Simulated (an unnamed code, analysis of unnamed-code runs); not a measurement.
**The vacancy V_Cl (site 2) in AlCl3 (C2/m) at charge +1**

Wanted: the geometry of V_Cl (site 2) at charge +1 in AlCl3 (C2/m), and the states that it brings. We take a cell of 64 host atoms with 1 Cl taken out.

Calculated with the unnamed code; plane-wave PAW DFT, LDA; relaxation and single points of a defect supercell at fixed charge in a uniform background.

### 1. The starting structure

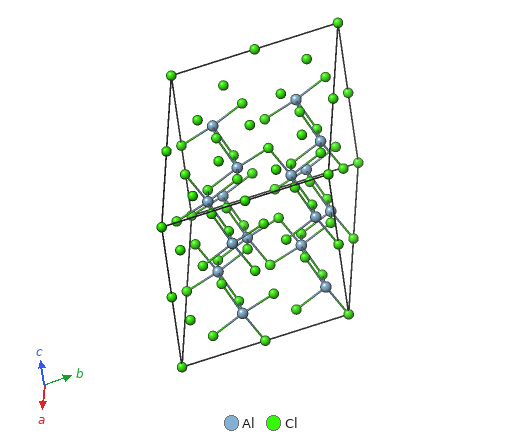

Start, viewed from a free direction; aluminium light blue, chlorine green. Bonds to atoms that aren't drawn are left out. Some periodic images of atoms are drawn too.

The cell holds 63 atoms: 16 Al and 47 Cl. Its edges and angles: a = 11.684 Å, b = 11.684 Å, c = 11.979 Å, α = 99.1°, β = 99.1°, γ = 120.0°. It derives from AlCl3 (space group C2/m). Nearest the centre at fractional (0.535, 0.713, 0.384): Al57 at 2.30 Å, Al25 at 2.30 Å, Cl32 at 3.13 Å, Cl3 at 3.26 Å, Cl19 at 3.27 Å, Cl39 at 3.27 Å, Cl23 at 3.27 Å, Cl60 at 3.35 Å. The cell carries charge +1.

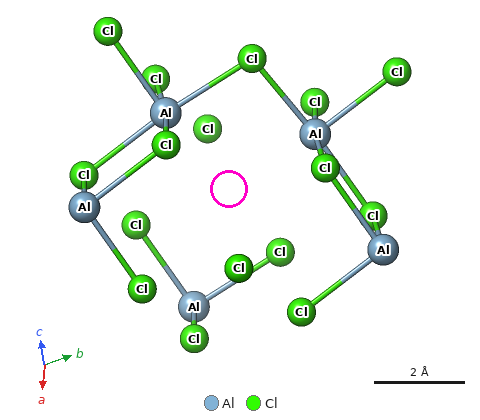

The atoms within 5 Å of the centre. A ring marks the centre wherever it is empty. Bonds to atoms that aren't drawn are left out.

Coordinates:

```xyz
63
Lattice="5.8451 -10.1164 -0.0046 5.8451 10.1164 -0.0046 -3.7713 0.0000 11.3699" Properties=species:S:1:pos:R:3 pbc="T T T"
Al    2.9225   -3.3729   -0.0023
Al    2.9225    3.3729   -0.0023
Cl    3.1187    0.0000    4.3553
Cl    0.8407    0.0000    1.3250
Cl    3.9599    1.7935    1.3109
Cl   -0.0005    1.7935    4.3694
Cl   -0.0005   -1.7935    4.3694
Cl    3.9599   -1.7935    1.3109
Al    1.0369   -3.3729    5.6826
Al    1.0369    3.3729    5.6826
Cl    1.2331    0.0000   10.0403
Cl   -1.0449    0.0000    7.0099
Cl    2.0742    1.7935    6.9959
Cl   -1.8861    1.7935   10.0543
Cl   -1.8861   -1.7935   10.0543
Cl    2.0742   -1.7935    6.9959
Al    5.8451    1.6853   -0.0046
Al    5.8451    8.4311   -0.0046
Cl    6.0413    5.0582    4.3530
Cl    3.7632    5.0582    1.3227
Cl    6.8824    6.8517    1.3086
Cl    2.9221    6.8517    4.3670
Cl    2.9221    3.2647    4.3670
Cl    6.8824    3.2647    1.3086
Al    3.9594    1.6853    5.6803
Al    3.9594    8.4311    5.6803
Cl    4.1556    5.0582   10.0379
Cl    1.8776    5.0582    7.0076
Cl    4.9968    6.8517    6.9936
Cl    1.0364    6.8517   10.0520
Cl    1.0364    3.2647   10.0520
Cl    4.9968    3.2647    6.9936
Al    5.8451   -8.4311   -0.0046
Al    5.8451   -1.6853   -0.0046
Cl    6.0413   -5.0582    4.3530
Cl    3.7632   -5.0582    1.3227
Cl    6.8824   -3.2647    1.3086
Cl    2.9221   -3.2647    4.3670
Cl    2.9221   -6.8517    4.3670
Cl    6.8824   -6.8517    1.3086
Al    3.9594   -8.4311    5.6803
Al    3.9594   -1.6853    5.6803
Cl    4.1556   -5.0582   10.0379
Cl    1.8776   -5.0582    7.0076
Cl    4.9968   -3.2647    6.9936
Cl    1.0364   -3.2647   10.0520
Cl    1.0364   -6.8517   10.0520
Cl    4.9968   -6.8517    6.9936
Al    8.7676   -3.3729   -0.0070
Al    8.7676    3.3729   -0.0070
Cl    8.9638    0.0000    4.3507
Cl    6.6858    0.0000    1.3203
Cl    9.8050    1.7935    1.3063
Cl    5.8446   -1.7935    4.3647
Cl    9.8050   -1.7935    1.3063
Al    6.8820   -3.3729    5.6780
Al    6.8820    3.3729    5.6780
Cl    7.0782    0.0000   10.0356
Cl    4.8001    0.0000    7.0053
Cl    7.9193    1.7935    6.9912
Cl    3.9590    1.7935   10.0497
Cl    3.9590   -1.7935   10.0497
Cl    7.9193   -1.7935    6.9912
```

Screening for the image-charge correction: ε∞ = (3.40, 3.40, 3.03), ε0 = (6.45, 6.46, 3.66), computed on the host (DFPT, PBEsol, on the LDA cell), and a cell off the functional's own equilibrium shifts the ionic part.

The cell's shortest repeat is 11.7 Å.

### 2. Relaxation, LDA

Each atom starts 0.08 Å or so off its site in a random direction. Forces are taken at the zone centre alone. The cell holds 1 electron fewer than the neutral one, with a uniform background that keeps it neutral on the whole.

The input, qp1.relax_smeared/input.yaml:

```yaml
crystal:
  lattice:
    - [2.92254081, -5.05822434, -0.00231931]
    - [2.92254081, 5.05822434, -0.00231931]
    - [-1.88564401, 0.0, 5.68493488]
  atoms:
    - { symbol: Al, position: [0.83340909, 0.16659091, 0.0] }
    - { symbol: Al, position: [0.16659091, 0.83340909, 0.0] }
    - { symbol: Cl, position: [0.78092304, 0.78092304, 0.7667538] }
    - { symbol: Cl, position: [0.21907696, 0.21907696, 0.2332462] }
    - { symbol: Cl, position: [0.57478119, 0.92934732, 0.23121234] }
    - { symbol: Cl, position: [0.07065268, 0.42521881, 0.76878766] }
    - { symbol: Cl, position: [0.42521881, 0.07065268, 0.76878766] }
    - { symbol: Cl, position: [0.92934732, 0.57478119, 0.23121234] }
  supercell: [2, 2, 2]
  defects: [{ vacancy: 53 }]
total_charge: 1
basis:
  ecutwfc: 420
  xc_grid: 2
hamiltonian:
  xc: lda
kpoints:
  mp_grid: { grid: [1, 1, 1] }
scf:
  occupations: { method: fermi_dirac, width: 0.01 }
  max_iter: 60
output:
  forces: true
  charged_corrections: { epsilon: [3.4, 3.4, 3.03], static_epsilon: [6.45, 6.46, 3.66] }
relax:
  f_tol: 0.01
  max_steps: 80
  random_displacement: { amplitude: 0.08, seed: 7 }
checkpoint:
  write: "../qp1.relax_smeared.run"
  compress: false
  write_wavefunctions: true
  write_every: 100000
```

Launch:

```bash
$ dft run input.yaml --threads 4 --pin off --max-ram 7536MiB --backend cpu --events-out ev --progress --plain --runs-dir out
```

Numbers of over 12 decimals in the logs are rounded to 6 here.

The program printed:

```text
[... repeated set-up lines and file paths are left out, and long positions are rounded to six places ...]
Engine: dft, x86_64-unknown-linux-gnu
Pseudopotentials: kind: paw
Pseudopotential: Al, paw, valence charge 3, recommended cutoff 420 eV (normal), Al.paw
Pseudopotential: Cl, paw, valence charge 7, recommended cutoff 420 eV (normal), Cl.paw
Functional definition: SPW92
  exchange = slater_x
  correlation = pw_c
Crystal: 63 atoms, lattice volume = 1344.280 Å³
Basis set: ecut = 420 eV, 26281 PW (Γ), exchange–correlation on 160×160×162 points (8 copies of the dense FFT grid, shifted against one another)
Bands: 251, of which v1, the nominal top of the filled ones, is band 188 counted from 1 (187 counted from 0)
Symmetry: 1 space group operations
k-points: 1
Non-local potential: Al, projectors of the file, l = 0: 2, l = 1: 2, l = 2: 1
Non-local potential: Cl, projectors of the file, l = 0: 2, l = 1: 2, l = 2: 2
PAW form: soft (Blöchl's): semilocal exchange-correlation on the pseudo side does not see the compensation charge
PAW frozen core: Al, regenerated for the run's functional, and the local potential with it (the file was generated under x = pbe(κ = 0.804, μ = 0.219515), c = pbe(β = 0.066725))
PAW frozen core: Cl, regenerated for the run's functional, and the local potential with it (the file was generated under x = pbe(κ = 0.804, μ = 0.219515), c = pbe(β = 0.066725))
PAW one-centre angular grid: Al, 110 points (default); XC on 64 Gauss nodes
PAW one-centre angular grid: Cl, 110 points (default); XC on 64 Gauss nodes
Initial density: superposition of atomic densities (neutral atoms scaled as one to the charged cell's electrons: chi_scale 0, normalization atom), corrected by the library's trained network
Initial wavefunctions: pseudopotential atomic-orbital guess
Functional: x = slater, c = lda
SCF iter   1: F=—  HF=-57375.688232 eV  |F-HF|=—  |Δ(HF+E_count)|=         —  Δρ=6.17e-3  dr2=9.30e-1  ethr=1.77e-3  ⟨swp⟩=7.0  Hψ=1155  notcnv=0  defer=46
preconditioner: auto → Resta (q_TF=auto, 2.206 Å⁻¹)  ε∞=3.5  [insulator: Δε(μ)=2.571 eV  Ē_g=12.418 eV  σ=0.010 eV  W_gap=1.00  n_scr=238 (ndim 8)  ℏωp=19.6 eV  f_vac=0.029  D(μ)=0.00/eV (n_scr^D=0)  ε∞_Penn≈3.5]
SCF iter   2: F=—  HF=-57375.467554 eV  |F-HF|=—  |Δ(HF+E_count)|=   2.21e-1  Δρ=3.39e-3  dr2=2.69e-1  ethr=2.47e-4  ⟨swp⟩=3.0  Hψ=296  notcnv=0  defer=58
SCF iter   3: F=—  HF=-57375.378436 eV  |F-HF|=—  |Δ(HF+E_count)|=   8.91e-2  Δρ=6.07e-4  dr2=1.55e-2  ethr=7.16e-5  ⟨swp⟩=3.0  Hψ=344  notcnv=0  defer=58
SCF iter   4: F=—  HF=-57375.375789 eV  |F-HF|=—  |Δ(HF+E_count)|=   2.65e-3  Δρ=2.12e-4  dr2=1.39e-3  ethr=4.12e-6  ⟨swp⟩=3.0  Hψ=389  notcnv=0  defer=58
SCF iter   5: F=—  HF=-57375.376909 eV  |F-HF|=—  |Δ(HF+E_count)|=   1.12e-3  Δρ=7.62e-5  dr2=1.66e-4  ethr=3.70e-7  ⟨swp⟩=2.0  Hψ=394  notcnv=0  defer=58
SCF iter   6: F=—  HF=-57375.376923 eV  |F-HF|=—  |Δ(HF+E_count)|=   1.38e-5  Δρ=2.10e-5  dr2=1.30e-5  ethr=4.41e-8  ⟨swp⟩=2.0  Hψ=352  notcnv=0  defer=58
SCF iter   7: F=-57375.376927 eV  HF=-57375.376927 eV  |F-HF|=4.35e-7  |Δ(HF+E_count)|=   4.29e-6  Δρ=7.02e-6  dr2=1.35e-6  ethr=6.65e-10  ⟨swp⟩=4.0  Hψ=772  notcnv=0
SCF 1 converged in 7 iterations: F = -57375.376927 eV  dr2 = 1.35e-6
  greatest PAW one-centre occupation: 0.902 electrons in one spin orbital (limit 2), on the Cl atom at site 31 (counted from 0), in its partial waves of l = 0
relax step   1: F+E_penalty+E_count = -57375.37692677 eV  Δ(F+E_penalty+E_count) = +0.000e0 eV  max|allowed force component| = 2.957e0 eV/Å  Δτ_max = 0.0000 Å  (7 SCF iters, dr2 threshold 2.50e-6 eV, accepted)
[... the SCF cycles and remarks between the steps are left out from here to the last step ...]
relax step   2: F+E_penalty+E_count = -57377.53064936 eV  Δ(F+E_penalty+E_count) = -2.154e0 eV  max|allowed force component| = 1.487e0 eV/Å  Δτ_max = 0.1946 Å  (6 SCF iters, dr2 threshold 1.00e-4 eV, accepted)
relax step   3: F+E_penalty+E_count = -57378.36911007 eV  Δ(F+E_penalty+E_count) = -8.385e-1 eV  max|allowed force component| = 2.678e-1 eV/Å  Δτ_max = 0.2000 Å  (6 SCF iters, dr2 threshold 1.00e-4 eV, accepted)
relax step   4: F+E_penalty+E_count = -57378.41743877 eV  Δ(F+E_penalty+E_count) = -4.833e-2 eV  max|allowed force component| = 1.682e-1 eV/Å  Δτ_max = 0.0845 Å  (6 SCF iters, dr2 threshold 4.48e-6 eV, accepted)
relax step   5: F+E_penalty+E_count = -57378.42469141 eV  Δ(F+E_penalty+E_count) = -7.253e-3 eV  max|allowed force component| = 1.836e-2 eV/Å  Δτ_max = 0.0197 Å  (5 SCF iters, dr2 threshold 1.77e-6 eV, accepted)
SCF iter   1: F=—  HF=-57378.423994 eV  |F-HF|=—  |Δ(HF+E_count)|=         —  Δρ=1.40e-4  dr2=2.95e-4  ethr=8.19e-7  ⟨swp⟩=5.0  Hψ=607  notcnv=0  defer=58
SCF iter   2: F=—  HF=-57378.423937 eV  |F-HF|=—  |Δ(HF+E_count)|=   5.75e-5  Δρ=7.13e-5  dr2=7.03e-5  ethr=7.85e-8  ⟨swp⟩=1.0  Hψ=289  notcnv=0  defer=58
SCF iter   3: F=—  HF=-57378.424907 eV  |F-HF|=—  |Δ(HF+E_count)|=   9.70e-4  Δρ=1.27e-5  dr2=3.91e-6  ethr=1.87e-8  ⟨swp⟩=3.0  Hψ=308  notcnv=0  defer=58
SCF iter   4: F=—  HF=-57378.424906 eV  |F-HF|=—  |Δ(HF+E_count)|=   1.21e-6  Δρ=3.41e-6  dr2=2.52e-7  ethr=1.04e-9  ⟨swp⟩=2.0  Hψ=334  notcnv=0  defer=58
SCF iter   5: F=-57378.424906 eV  HF=-57378.424906 eV  |F-HF|=1.30e-8  |Δ(HF+E_count)|=   4.46e-8  Δρ=1.06e-6  dr2=2.36e-8  ethr=2.66e-11  ⟨swp⟩=4.0  Hψ=746  notcnv=0
SCF 6 converged in 5 iterations: F = -57378.424906 eV  dr2 = 2.36e-8
relax step   6: F+E_penalty+E_count = -57378.42490555 eV  Δ(F+E_penalty+E_count) = -2.141e-4 eV  max|allowed force component| = 8.249e-3 eV/Å  Δτ_max = 0.0052 Å  (5 SCF iters, accepted)
NSCF: frozen V_eff on 1 k-points
the band table was solved once a step of the walk had ended and its energy, with any forces and stress, was formed, with the checks that follow a solve (1267 applications of the Hamiltonian). They found nothing against the state; [...]
SCF converged after 5 iterations
Free energy (F): -57378.424906 eV
Harris-Foulkes:  -57378.424906 eV  (|F-HF|=1.30e-8)
Internal energy: -57378.424906 eV  (E = F + TS)
E sigma→0 (E₀):  -57378.424906 eV
Fermi energy:    4.694286 eV
--- Per-component energies (eV) ---
  E_band       = -1004.265182
  E_kinetic    = 7999.977415
  E_local      = -12040.197480  (includes V_loc(G=0)·N_el)
  E_nonlocal   = 1574.695905
  E_hartree    = 3813.287792
  E_xc         = -5619.081717
  E_vxc        = -6193.879775  (∫ρ·V_xc dr)
  E_paw        = -36471.868717  (= ΣΔE_a)
  E_vpaw       = 28.559407  (= ΣTr[D̂ρ^β])
  E_aug_tail   = 0.004629  (compensation charges beyond the density's cutoff)
  E_ewald      = -16645.087308
  E_core_change = 9.844576  (= ΣΔE_core)
  E_smearing   = -0.000000  (= −TS)
  E_closure    = 0.000000  (closes the sum)
  E_deformation_potential = 10.657869  (in the stress; not in F)
  Σ components = -57378.424906   (vs F -57378.424906, Δ=0.00e0)
--- Forces (eV/Å), atoms counted from 1 ---
  atom   1  Al    -0.00072610     0.00824865    -0.00250097
  atom   2  Al    -0.00086543     0.00717011    -0.00283269
  atom   3  Cl     0.00006693    -0.00014695    -0.00110017
  [... 15 atoms left out ...]
  atom  19  Cl    -0.00052287    -0.00177223     0.00005262
  [... 3 atoms left out ...]
  atom  23  Cl     0.00308745     0.00194051     0.00184560
  atom  24  Cl    -0.00060806     0.00107259    -0.00026753
  atom  25  Al     0.00030499    -0.00244502     0.00170805
  [... 6 atoms left out ...]
  atom  32  Cl    -0.00006128    -0.00205198    -0.00118582
  [... 6 atoms left out ...]
  atom  39  Cl    -0.00133124     0.00120613     0.00111118
  [... 17 atoms left out ...]
  atom  57  Al     0.00061261     0.00245833     0.00180010
  [... 1 atom left out ...]
  atom  59  Cl     0.00340292     0.00349519    -0.00015862
  atom  60  Cl    -0.00403140    -0.00047660    -0.00235711
  [... 3 atoms left out ...]
  max |Σ_I F_I| component: 1.13e-5 eV/Å
--- Charged-cell corrections in eV (Makov–Payne, q = +1.000 e, ε = [6.450, 6.460, 3.660]) ---
  F (periodic)     = -57378.424906  (uncorrected; the corrections below are reported, never added to it)
  E_corr1          = +0.336081  (monopole, q²α_M/2ε̄L, of the cell on which ε is isotropic)
  F Makov-Payne    = -57378.088824  (F + E_corr1; no measured alignment; for a localised charge, not one spread in a band: unchecked)
  no potential alignment in this run, which stands beside a crystal: run the host's input off dft write-host-input, and read the two finished runs by dft place-levels (neither reads a slab, a wire or a sheet, whose cell leaves a vacuum)
--- Band table (eV) ---
  k-point 0: bands = ["-12.8114", "-12.4122", "-12.3379", "-12.3068", [... 243 left out ...] "11.2932", "11.3281", "11.3607", "11.3949"]
--- Relaxed structure (6 steps of the walk, 6 accepted, 0 SCFs on fresh bases) ---
  F+E_penalty+E_count = -57378.42490555 eV   max|allowed force component| = 8.249e-3 eV/Å
  atoms:
    - { symbol: Al, position: [0.417192, 0.083187, -0.000401] }
    - { symbol: Al, position: [0.083242, 0.416540, 0.000300] }
    - { symbol: Cl, position: [0.400255, 0.403255, 0.378245] }
    [... 15 atoms left out ...]
    - { symbol: Cl, position: [0.401986, 0.897800, 0.387826] }
    [... 3 atoms left out ...]
    - { symbol: Cl, position: [0.217807, 0.531068, 0.388504] }
    - { symbol: Cl, position: [0.464440, 0.787141, 0.114741] }
    - { symbol: Al, position: [0.401903, 0.558245, 0.514127] }
    [... 6 atoms left out ...]
    - { symbol: Cl, position: [0.470808, 0.781021, 0.595205] }
    [... 6 atoms left out ...]
    - { symbol: Cl, position: [0.708929, 0.021316, 0.379495] }
    [... 17 atoms left out ...]
    - { symbol: Al, position: [0.598798, 0.951679, 0.514413] }
    [... 1 atom left out ...]
    - { symbol: Cl, position: [0.610535, 0.611863, 0.613479] }
    - { symbol: Cl, position: [0.785003, 0.959573, 0.611526] }
    [... 3 atoms left out ...]
```

It took 18 s on 4 threads of Intel Xeon Platinum 8488C (Sapphire Rapids), shared host; peak memory 1.3 GiB.

Relaxation path:

| step | energy less that of the first step (eV) | largest force component (eV/Å) |
| --- | --- | --- |
| 1 | 0.0000 | 2.9569 |
| 2 | -2.1537 | 1.4871 |
| 3 | -2.9922 | 0.2678 |
| 4 | -3.0405 | 0.1682 |
| 5 | -3.0478 | 0.0184 |
| 6 | -3.0480 | 0.0082 |

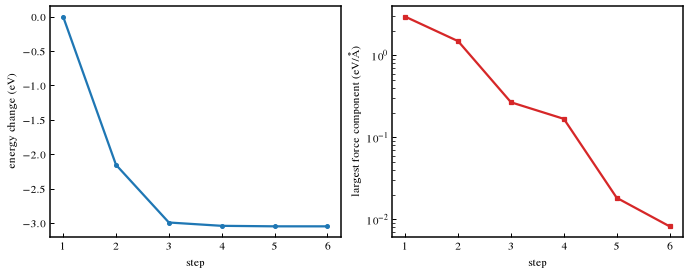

Energy and largest force along the relaxation.

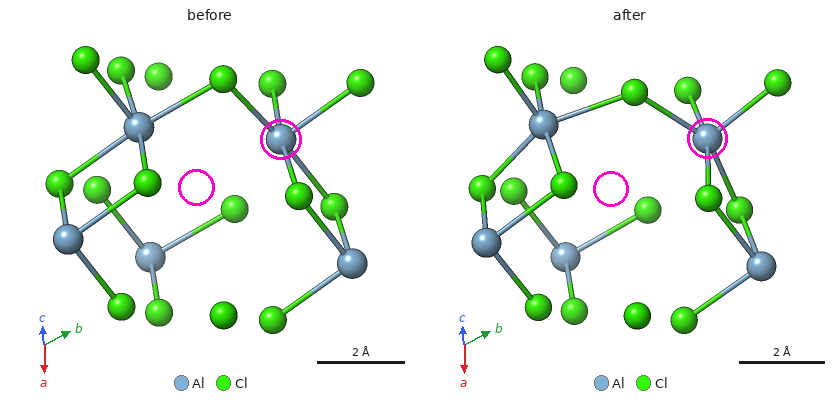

Before and after: the atoms that start within 5 Å of the centre. Al57, which moves most, is ringed if it is among them. A ring with no atom in it marks the empty centre. Bonds to atoms that aren't drawn are left out.

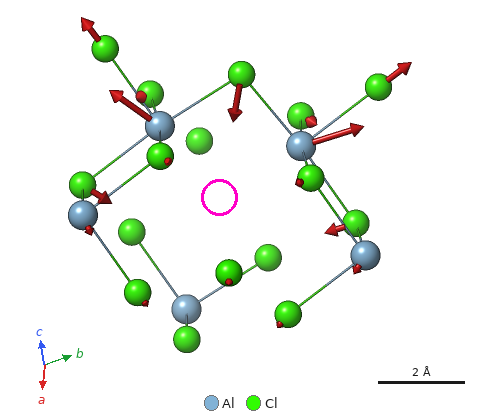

Displacements in the relaxation from the typed sites near the centre, exaggerated, the mean shift taken out; the longest in the cell stands for 0.35 Å. A ring marks the centre wherever it is empty. Bonds to atoms that aren't drawn are left out.

The atoms that moved most (Å, from the sites as typed, ahead of the random displacement, the mean shift of all atoms taken out):

| atom | dx | dy | dz | length |
| --- | --- | --- | --- | --- |
| Al57 | 0.234 | 0.207 | 0.166 | 0.353 |
| Al25 | -0.293 | -0.094 | 0.163 | 0.348 |
| Cl32 | 0.069 | -0.117 | -0.230 | 0.267 |
| Cl44 | 0.080 | 0.131 | 0.136 | 0.205 |
| Cl13 | -0.159 | -0.007 | 0.123 | 0.201 |
| Cl3 | 0.145 | 0.040 | -0.056 | 0.160 |
| Cl39 | -0.092 | -0.095 | -0.054 | 0.142 |
| Cl19 | 0.087 | -0.032 | 0.052 | 0.106 |

The largest force component ends at 0.0082 eV/Å, within the tolerance of 0.01 eV/Å. The energy fell by 3.05 eV, counted from the randomly displaced start.

Neighbours of the ideal centre at the end:

| atom | distance (Å) |
| --- | --- |
| Al25 | 2.634 |
| Al57 | 2.640 |
| Cl32 | 2.855 |
| Cl3 | 3.121 |
| Cl39 | 3.150 |
| Cl19 | 3.236 |
| Cl23 | 3.240 |
| Cl60 | 3.293 |
| Cl59 | 3.314 |

(Part 1 of 2 ends here.)

[Logs are printed without paths, hosts, clocks, repeated set-up lines and the standing remarks that a program may print on its own settings, such as how far it seeks lower states.]

[Hosts, paths, dates, database ids (printed as entryN), source tags and the programs' standing remarks are cut or masked in the printed files.]

[A defect's name tells the site on which it was built; relaxed atoms can leave that site.]

[For some hosts the program warned that the k-mesh of the response run may be too coarse for force constants and the static dielectric constant; such warnings are not shown here.]
